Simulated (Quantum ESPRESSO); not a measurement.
# Li2CoCl4: energy over the lowest, no spin polarisation against volume, fitted and tested on a withheld row

System: Li2CoCl4, 2 Li, 1 Co and 4 Cl in the cell, space group Cmmm. From the study “How volume moves the moments of Li2CoCl4”.

Method: PBE with U = 3.5 eV on Co d; plane waves with GBRV 1.5 PBE potentials (Quantum ESPRESSO 7.5). Settings shared by all rows: cutoff 544.23 eV, fermi-dirac occupations, smearing width 0.05 eV.

Results; the value marked ? is withheld:

```csv
volume (factor),"energy over the lowest, no spin polarisation (meV an atom)"
0.92,265.39
0.96,?
1,241.60
1.04,243.30
1.08,251.79
```

What energy over the lowest, no spin polarisation should the row at volume = 0.96 factor hold? Fit a suitable law to the other rows.

**Law.** Energy against volume follows the Birch–Murnaghan form, which is a polynomial in the Eulerian strain: second order (which fixes B′ at 4), a parabola in t = (V/1)^(−2/3) − 1. In symbols, E = c0 + c1 t + c2 t², with energy over the lowest, no spin polarisation in meV an atom.

**Fit.** Least squares on 4 rows gives c0 = 241.623, c1 = 85.4361 and c2 = 5778.08.

```
volume (factor)          t  computed      fit  computed − fit
           0.92   0.057162    265.39  265.386           0.004
              1          0    241.60  241.623          -0.023
           1.04  -0.025808    243.30  243.267           0.033
           1.08  -0.050013    251.79  251.803          -0.013
```

The slope vanishes at t = -0.007393, so the minimum lies at V = 1 × (1 + t)^(−3/2) = 1.011. That is the minimum of this magnetic state alone.

Shape and fractional positions are held, so this modulus can lie above that of a cell free to relax.

**Prediction.** At volume = 0.96 factor, t = 0.027588, so the law predicts 248.378 meV an atom. The computed value is 248.27 meV an atom, 0.108 below the prediction. The row lies between fitted rows, so this is an interpolation.

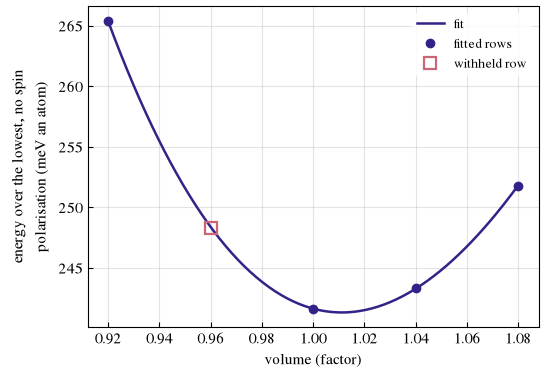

The rows, the fitted law and the withheld row.

Wall times in the study that this comes from, which may hold more runs than are used here (Quantum ESPRESSO's pw.x, SCF, Li2CoCl4, cutoff 544.2 eV), all on 4 MPI ranks of Arm Neoverse V2, shared host:

| level | atoms | k-mesh | runs | wall time |
| --- | --- | --- | --- | --- |
| PBE+U, spin-polarised | 7 | 6×6×6 | 5 | 2 to 2.9 min each |
| PBE+U, spin-polarised | 14 | 6×6×3 | 5 | 4.6 to 8.9 min each |
| PBE+U | 7 | 6×6×6 | 5 | 50 to 55 s each |

[Logs and program files are shortened in this print: banners, set-up blocks, solver, clock and traceback lines can be left out without a mark of their own.]

[Logs are printed without paths, hosts, clocks, repeated set-up lines and the standing remarks that a program may print on its own settings, such as how far it seeks lower states.]

[Hosts, paths, dates, database ids (printed as entryN), source tags and the programs' standing remarks are cut or masked in the printed files.]

[Where a cell is said to come from a database of computed structures, the database is the Materials Project.]
